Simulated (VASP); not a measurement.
# CoC₄N₆: density of states by spin

CoC₄N₆ in the orthorhombic space group Pnnm, a = 5.689 Å, b = 6.747 Å and c = 7.364 Å. An LDA+U calculation by VASP (5 × 4 × 4 k-points). An effective U acts on Co d (3 eV). Moments: Co 2.6 μB, all in one direction. Other orders can lie lower. The curves are smoothed (Gaussian, σ = 0.1 eV). Projections count the spheres around the atoms.

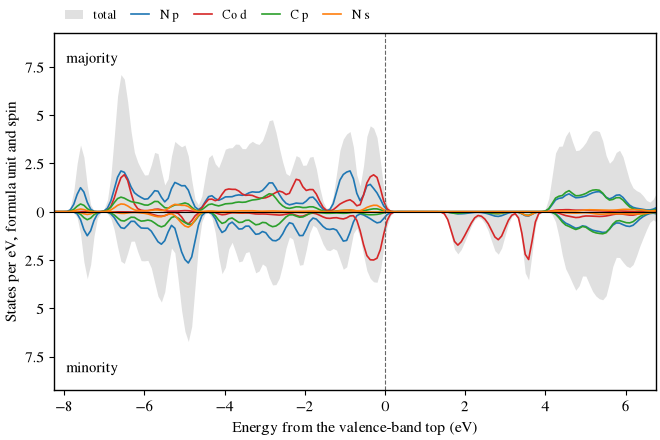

The net spin moment, the surplus of filled majority states, is 3.00 μB per formula unit. The gap is 1.5 eV wide, both spins counted. Averaged over filled and empty states, the Co d states of the two spins are centred at −2.7 and 1.0 eV, an exchange splitting of 3.7 eV, to which U adds.

The cell's volume is 9 % below the measured one.

Run time: 5.3 min on 8 MPI ranks of Intel Xeon 6975P-C (Granite Rapids), shared host (VASP, SCF and DOS, LDA+U, spin-polarised, CoC4N6, 22 atoms, k-mesh 5×4×4, cutoff 520 eV).
